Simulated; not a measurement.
# ZnGaAsSe: electron bands

ZnGaAsSe in the trigonal space group R3m; a = 3.949 Å and c = 19.430 Å. These bands were calculated with the LDA functional (a plane-wave cutoff of 420 eV and 12 × 12 × 12 k-points). Dots are the computed points. Zero is the top of the valence band.

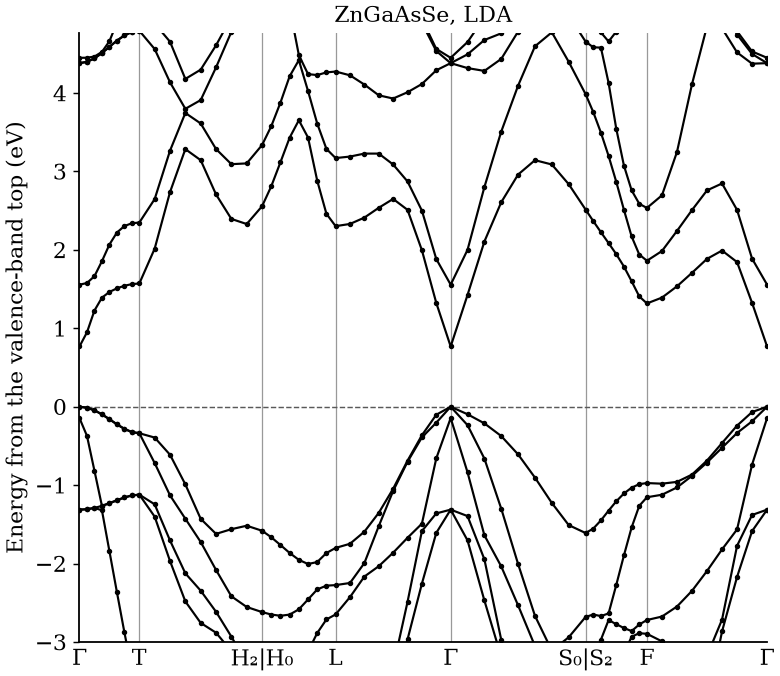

Both band edges lie at Γ on this path. The gap is 0.77 eV and direct on this path, to within 0.01 eV. LDA as a rule gives too small a gap, so the measured one is probably larger. The run leaves out spin–orbit coupling, which splits some of these bands by up to a few tenths of an eV. The run says nothing on whether this crystal structure is the stable one.

Run times and hardware (LDA+D3(BJ), ZnGaAsSe, 4 atoms, k-mesh 12×12×12, cutoff 420 eV), all on 2 threads of AMD EPYC 9R45 (Zen 5), shared host:

| run | dense mesh | wall time |
| --- | --- | --- |
| SCF | – | 9.2 s |
| SCF, dense-mesh levels and bands, from a saved state | 18×18×18 | 26 s |
